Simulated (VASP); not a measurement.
# Vibrational modes of SiO₂

SiO₂ (space group P3₁21, No. 152), with a = 4.866 Å and c = 5.368 Å. The arrows show how the atoms move in two of the vibrations at the zone centre; half a period later all arrows turn round. Modes computed with LDA in VASP (6 × 6 × 4 k-points), at the computed lattice constants.

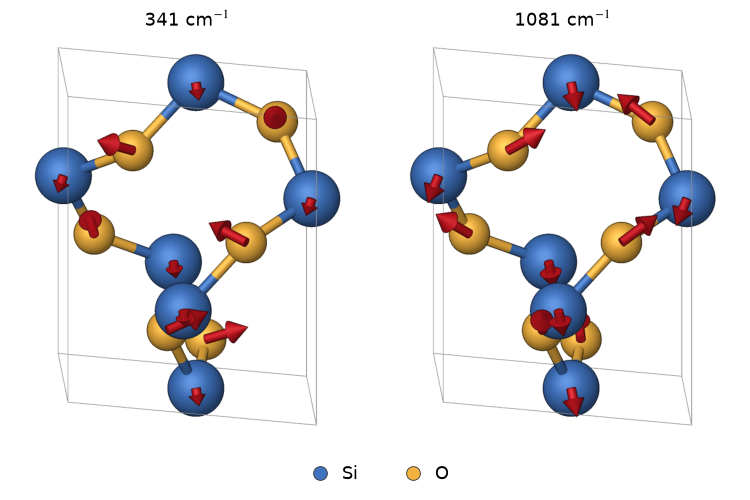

- The mode at 341 cm⁻¹: O has 89 % of the kinetic energy.
- The mode at 1081 cm⁻¹: O has 75 % of the kinetic energy.

Cost of the run (VASP, finite displacements, LDA, SiO2, 9 atoms, k-mesh 6×6×4, cutoff 560 eV): 2.9 min of wall time on 16 MPI ranks of Intel Xeon 6975P-C (Granite Rapids), shared host.
